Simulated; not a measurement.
# C5H7N: one molecule under many settings, part 2 of 2

Gaussian basis; the settings change from run to run. Earlier steps stand in the parts before.

## (7) revPBE/6-31G

Options: multiplicity 3, atoms shaken by 0.03 Å.

Contents of in.yaml:

```yaml
crystal:
  periodic: [false, false, false]
  atoms:
    - {symbol: C, position_ang: [-0.372142, -0.775086, 1.745836]}
    - {symbol: C, position_ang: [-0.050325, -0.210632, 0.395222]}
    - {symbol: C, position_ang: [1.034825, -0.610215, -0.523574]}
    - {symbol: C, position_ang: [0.881913, 0.294543, -1.656383]}
    - {symbol: C, position_ang: [-0.220390, 1.082780, -1.390350]}
    - {symbol: N, position_ang: [-0.768337, 0.764014, -0.163669]}
    - {symbol: H, position_ang: [0.384604, -1.596012, 2.023801]}
    - {symbol: H, position_ang: [-1.344062, -1.166673, 1.791314]}
    - {symbol: H, position_ang: [-0.215771, -0.017234, 2.514952]}
    - {symbol: H, position_ang: [1.649749, -1.342251, -0.377131]}
    - {symbol: H, position_ang: [1.471691, 0.217338, -2.557137]}
    - {symbol: H, position_ang: [-0.673089, 1.837063, -2.049431]}
    - {symbol: H, position_ang: [-1.461173, 1.249368, 0.221720]}
basis:
  gaussian: {orbitals: 6-31G}
magnetization: {spin_polarized: true, initial_magnetization: 2}
hamiltonian: {xc: {name: revPBE}}
```

Command:

```bash
$ dft run in.yaml --threads 4 --pin off --events-out ev --progress --plain --max-ram 10444MiB
```

Log:

```text
Functional definition: revPBE
  name "revPBE"
  cite "Zhang & Yang, Phys. Rev. Lett. 80, 890 (1998) doi:10.1103/PhysRevLett.80.890"
  cite "Perdew, Burke & Ernzerhof, Phys. Rev. Lett. 77, 3865 (1996) doi:10.1103/PhysRevLett.77.3865"
  parameter kappa = 1.245
  parameter beta = 0.06672455060314922
  exchange = pbe_x(kappa = kappa, mu = beta*pi^2/3)
  correlation = pbe_c(beta = beta)
991 factors; integrals over basis functions are off by at most 2.0e-4 eV
mean field evaluation 1: about -6771.1423 eV, gradient 4.3e1 eV
mean field evaluation 2: about -6757.9373 eV, gradient 6.2e1 eV
mean field evaluation 4: about -6779.3356 eV, gradient 1.3e1 eV
mean field evaluation 8: about -6780.3973 eV, gradient 2.0e-1 eV
mean field evaluation 16: about -6780.3758 eV, gradient 1.2e-3 eV
mean field evaluation 32: about -6779.7330 eV, gradient 5.1e0 eV
mean field -6780.37575396 eV, -249.1742130545 hartree, gradient 4.6e-5 eV, S^2 2.014901; 5 other end points of the search recorded, 0 dependent functions left out
reference -6780.37578495 eV, -249.1742141930 hartree; 23, 21 occupied and 45, 47 virtual orbitals, 991 factors
Total energy: -6780.37578495 eV, -249.1742141930 hartree
```

It took 1.2 s on 4 threads of Intel Xeon 6975P-C, shared host.

⟨S²⟩ 2.015.

## (8) B2PLYP/STO-3G

Set apart from the defaults: charge +1, multiplicity 2, atoms shaken by 0.15 Å.

Contents of in.yaml:

```yaml
crystal:
  periodic: [false, false, false]
  atoms:
    - {symbol: C, position_ang: [-0.137696, -0.789302, 1.633610]}
    - {symbol: C, position_ang: [-0.355645, -0.460129, 0.618349]}
    - {symbol: C, position_ang: [0.579412, -0.802802, -0.427749]}
    - {symbol: C, position_ang: [0.807761, 0.163171, -1.683236]}
    - {symbol: C, position_ang: [-0.040015, 1.038103, -1.349662]}
    - {symbol: N, position_ang: [-0.825036, 0.635780, -0.095811]}
    - {symbol: H, position_ang: [0.659940, -1.819211, 1.855222]}
    - {symbol: H, position_ang: [-1.458743, -1.351431, 1.915980]}
    - {symbol: H, position_ang: [-0.414747, -0.121472, 2.324413]}
    - {symbol: H, position_ang: [1.542599, -1.125488, -0.356329]}
    - {symbol: H, position_ang: [1.400375, 0.269441, -2.257638]}
    - {symbol: H, position_ang: [-0.648091, 1.873838, -2.179753]}
    - {symbol: H, position_ang: [-1.352395, 1.041812, 0.316907]}
basis:
  gaussian: {orbitals: STO-3G}
total_charge: 1
magnetization: {spin_polarized: true, initial_magnetization: 1}
hamiltonian: {xc: {name: B2PLYP}}
output: {forces: true}
```

The command is unchanged.

Log, cut to the lines that bear on the results:

```text
Functional definition: B2PLYP
  name "B2PLYP"
  cite "Grimme, J. Chem. Phys. 124, 034108 (2006) doi:10.1063/1.2148954"
  cite "Becke, Phys. Rev. A 38, 3098 (1988) doi:10.1103/PhysRevA.38.3098"
  cite "Lee, Yang & Parr, Phys. Rev. B 37, 785 (1988) doi:10.1103/PhysRevB.37.785"
[...]
520 factors; integrals over basis functions are off by at most 5.0e-5 eV
[...]
mean field -6664.91722791 eV, -244.9311904824 hartree, gradient 7.9e-6 eV, S^2 0.859003; 0 other end points of the search recorded, 0 dependent functions left out
6 core orbitals not correlated: weight in the atoms' cores, before any rotation towards them, 1.000 or more for the frozen orbitals, at most 0.000 for the correlated occupied ones
reference -6664.91736669 eV, -244.9311955827 hartree; 16, 15 occupied and 15, 16 virtual orbitals, 520 factors
second order -11.50896094 eV of doubles, -0.00000000 eV of singles
[...]
Atom 3 at     0.807761     0.163171    -1.683236 Å, force   -14.661521    -8.184255    19.163294 eV/Å
Atom 4 at    -0.040015     1.038103    -1.349662 Å, force   -10.897285     7.852189    -1.006117 eV/Å
Atom 5 at    -0.825036     0.635780    -0.095811 Å, force    17.771977   -13.464623   -14.212264 eV/Å
Atom 6 at     0.659940    -1.819211     1.855222 Å, force    -3.030215     4.482225    -0.314992 eV/Å
Atom 7 at    -1.458743    -1.351431     1.915980 Å, force     3.081436     0.437576    -0.247037 eV/Å
Atom 8 at    -0.414747    -0.121472     2.324413 Å, force    -0.058232     3.582371     5.432122 eV/Å
Atom 9 at     1.542599    -1.125488    -0.356329 Å, force     3.703044    -3.356292     2.120629 eV/Å
Atom 10 at     1.400375     0.269441    -2.257638 Å, force    17.131546     1.429393   -16.627180 eV/Å
Atom 11 at    -0.648091     1.873838    -2.179753 Å, force     2.640079    -2.493947     3.951522 eV/Å
Atom 12 at    -1.352395     1.041812     0.316907 Å, force   -20.324167    16.988251    14.450492 eV/Å
Dipole moment:    -0.283300    -0.161471     0.545052 e Å
```

Run time: 1.9 s. Hardware: 4 threads of Intel Xeon 6975P-C, shared host.

Largest force 46.349 eV/Å, ⟨S²⟩ 0.859. The spin excess of 0.11 shows a contaminated determinant.

## (9) PBEsol/cc-pVDZ

Options: charge -1, multiplicity 2, density fitting with cc-pVTZ-jkfit, D3(BJ) dispersion, relativity set to scalar, the search for lower states set to light.

Contents of in.yaml:

```yaml
crystal:
  periodic: [false, false, false]
  atoms:
    - {symbol: C, position_ang: [-0.348341, -0.745784, 1.740233]}
    - {symbol: C, position_ang: [-0.026198, -0.216600, 0.391511]}
    - {symbol: C, position_ang: [0.947591, -0.573385, -0.508703]}
    - {symbol: C, position_ang: [0.811020, 0.256626, -1.650330]}
    - {symbol: C, position_ang: [-0.243088, 1.097668, -1.415323]}
    - {symbol: N, position_ang: [-0.739541, 0.800425, -0.177455]}
    - {symbol: H, position_ang: [0.344624, -1.546949, 1.996567]}
    - {symbol: H, position_ang: [-1.362042, -1.156726, 1.789303]}
    - {symbol: H, position_ang: [-0.265252, 0.023947, 2.514476]}
    - {symbol: H, position_ang: [1.679940, -1.351581, -0.356906]}
    - {symbol: H, position_ang: [1.417212, 0.238627, -2.542330]}
    - {symbol: H, position_ang: [-0.677155, 1.876321, -2.021342]}
    - {symbol: H, position_ang: [-1.518370, 1.262612, 0.255199]}
basis:
  gaussian: {orbitals: cc-pVDZ, fitting: {mean_field: cc-pVTZ-jkfit}}
total_charge: -1
magnetization: {spin_polarized: true, initial_magnetization: 1}
hamiltonian: {xc: {name: PBEsol}, dispersion: d3bj, pseudopotentials: {relativity: scalar}}
scf: {lower_state_search: light}
output: {forces: true}
```

Same command.

Log, cut to the lines that bear on the results:

```text
Functional definition: PBEsol
  name "PBEsol"
  cite "Perdew et al., Phys. Rev. Lett. 100, 136406 (2008) doi:10.1103/PhysRevLett.100.136406"
  cite "Perdew, Burke & Ernzerhof, Phys. Rev. Lett. 77, 3865 (1996) doi:10.1103/PhysRevLett.77.3865"
  parent pbesol
[...]
684 factors; integrals over basis functions are off by at most 3.3e-2 eV
[...]
mean field -6751.79977545 eV, -248.1240652135 hartree, gradient 6.6e-6 eV, S^2 0.750753; 6 other end points of the search recorded, 0 dependent functions left out
[...]
reference -6751.79982042 eV, -248.1240668663 hartree; 23, 22 occupied and 96, 97 virtual orbitals, 684 factors
Total energy: -6751.90731587 eV, -248.1280172512 hartree
Relativity: scalar
Atom 0 at    -0.348341    -0.745784     1.740233 Å, force    -0.004410     0.305140    -0.518309 eV/Å
[...]
Atom 3 at     0.811020     0.256626    -1.650330 Å, force     0.103962    -0.233096     0.220969 eV/Å
Atom 4 at    -0.243088     1.097668    -1.415323 Å, force     0.033267    -0.394631     0.597385 eV/Å
Atom 5 at    -0.739541     0.800425    -0.177455 Å, force     1.910061    -0.935546    -1.393466 eV/Å
Atom 6 at     0.344624    -1.546949     1.996567 Å, force     0.938606    -1.009153     0.218117 eV/Å
Atom 7 at    -1.362042    -1.156726     1.789303 Å, force    -0.838437    -0.145279     0.050314 eV/Å
Atom 8 at    -0.265252     0.023947     2.514476 Å, force    -0.099137     0.669516     0.546696 eV/Å
Atom 9 at     1.679940    -1.351581    -0.356906 Å, force     0.772856    -0.902162     0.297285 eV/Å
Atom 10 at     1.417212     0.238627    -2.542330 Å, force     0.651529    -0.079885    -0.855362 eV/Å
Atom 11 at    -0.677155     1.876321    -2.021342 Å, force    -0.630915     0.847275    -0.426221 eV/Å
Atom 12 at    -1.518370     1.262612     0.255199 Å, force    -2.452967     1.412926     1.452868 eV/Å
Dipole moment:     0.224140    -0.066456    -0.238478 e Å
```

It took 3.3 s on 4 threads of Intel Xeon 6975P-C, shared host.

Largest force 3.182 eV/Å, ⟨S²⟩ 0.751.

## (10) B3LYP/6-31G*

Set apart from the defaults: atoms shaken by 0.03 Å.

Contents of in.yaml:

```yaml
crystal:
  periodic: [false, false, false]
  atoms:
    - {symbol: C, position_ang: [-0.326931, -0.783415, 1.691909]}
    - {symbol: C, position_ang: [-0.047302, -0.226647, 0.377913]}
    - {symbol: C, position_ang: [0.911596, -0.630524, -0.475791]}
    - {symbol: C, position_ang: [0.760633, 0.262739, -1.657206]}
    - {symbol: C, position_ang: [-0.243882, 1.101986, -1.419795]}
    - {symbol: N, position_ang: [-0.716203, 0.816804, -0.207209]}
    - {symbol: H, position_ang: [0.338204, -1.596395, 1.960776]}
    - {symbol: H, position_ang: [-1.399332, -1.140487, 1.766117]}
    - {symbol: H, position_ang: [-0.276442, 0.027126, 2.500680]}
    - {symbol: H, position_ang: [1.648051, -1.299341, -0.326159]}
    - {symbol: H, position_ang: [1.403332, 0.291656, -2.549146]}
    - {symbol: H, position_ang: [-0.717384, 1.831759, -1.992622]}
    - {symbol: H, position_ang: [-1.509368, 1.239465, 0.206029]}
basis:
  gaussian: {orbitals: "6-31G*"}
hamiltonian: {xc: {name: B3LYP}}
```

Same command.

Log, cut to the lines that bear on the results:

```text
Functional definition: B3LYP
  name "B3LYP"
  cite "Stephens, Devlin, Chabalowski & Frisch, J. Phys. Chem. 98, 11623 (1994) doi:10.1021/j100096a001"
  cite "Becke, Phys. Rev. A 38, 3098 (1988) doi:10.1103/PhysRevA.38.3098"
  cite "Lee, Yang & Parr, Phys. Rev. B 37, 785 (1988) doi:10.1103/PhysRevB.37.785"
  cite "Vosko, Wilk & Nusair, Can. J. Phys. 58, 1200 (1980) doi:10.1139/p80-159"
[...]
1307 factors; their error is unknown
[...]
mean field -6788.32018088 eV, -249.4661653587 hartree, gradient 4.4e-5 eV, S^2 0.000000; 0 other end points of the search recorded, 0 dependent functions left out
reference -6788.32038869 eV, -249.4661729955 hartree; 22, 22 occupied and 82, 82 virtual orbitals, 1307 factors
Total energy: -6788.32038869 eV, -249.4661729955 hartree
```

Wall time 0.8 s (4 threads of Intel Xeon 6975P-C, shared host).

## (11) All runs side by side

```
             level  charge  multiplicity               geometry  functions  energy (eV)    time
 SPW92/aug-cc-pVDZ       1             2                relaxed        201    -6720.158   6.5 s
      BHLYP/STO-3G      -1             2                 scaled         37    -6687.812  0.65 s
 revPBE/def2-TZVPP       0             1                relaxed        284    -6790.332   2.9 s
LC-wPBE/def2-TZVPD       0             1                relaxed        285    -6786.888   2.9 s
      B97M-V/6-31G       0             1  relaxed, point charge         68    -6787.146   1.8 s
      revPBE/6-31G       0             3                 shaken         68    -6780.376   1.2 s
     B2PLYP/STO-3G       1             2                 shaken         37    -6668.025   1.9 s
    PBEsol/cc-pVDZ      -1             2                relaxed        119    -6751.907   3.3 s
      B3LYP/6-31G*       0             1                 shaken        104    -6788.320   0.8 s
```

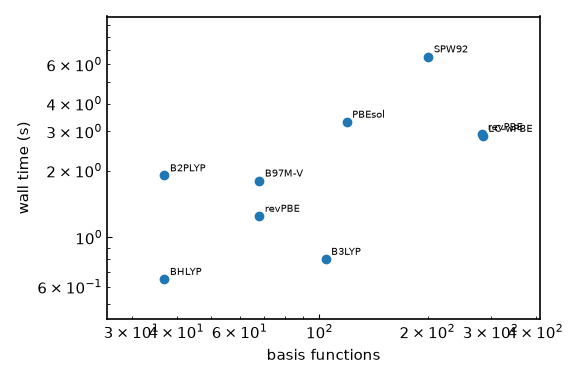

Wall time against the number of basis functions (shared host).

## (12) What came out

The summary covers parts 1 to 2.

| quantity | value |
| --- | --- |
| runs | 9 |
| quickest | BHLYP/STO-3G, 0.65 s |
| slowest | SPW92/aug-cc-pVDZ, 6.5 s |
| spread of total energies, same state and geometry | 3.4 eV |

Run time spans a factor of 10, from BHLYP/STO-3G to SPW92/aug-cc-pVDZ. The jobs differ in tasks and options as well as level. Total energies at one charge and spin differ by 3 eV between levels, so only differences within one level mean anything. At the PBE0-D4/def2-TZVP geometry and in the same state, runs without warnings or point charges leave forces up to 0.51 eV/Å (LC-wPBE/def2-TZVPD).
